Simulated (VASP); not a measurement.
# Bands of Ir along high-symmetry lines

Iridium (Ir), cubic, space group Fm3̄m (No. 225), with a = 3.839 Å. The bands below were calculated in VASP with the PBE functional (17 × 17 × 17 k-points). Zero is the Fermi level.

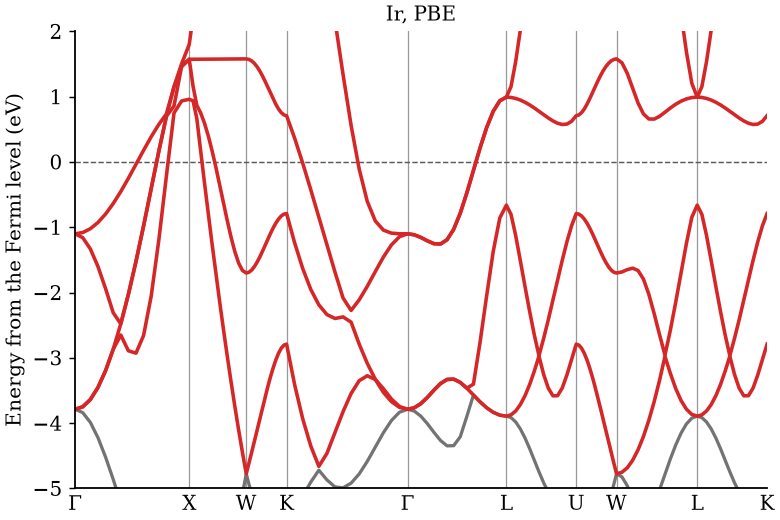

Four bands cross the Fermi level on these lines, so there is no gap. The lowest of them runs from −4.78 eV at W to 0.96 eV at X. Another, higher up, runs from −3.79 eV at Γ to 1.57 eV at X. The run leaves out spin–orbit coupling, which for Ir splits and shifts bands noticeably.

Measured cost: 15 s on 2 MPI ranks of Intel Xeon Platinum 8375C at 2.90GHz (Ice Lake), shared host (VASP, SCF and bands, PBE, Ir, 1 atom, k-mesh 17×17×17, cutoff 400 eV).
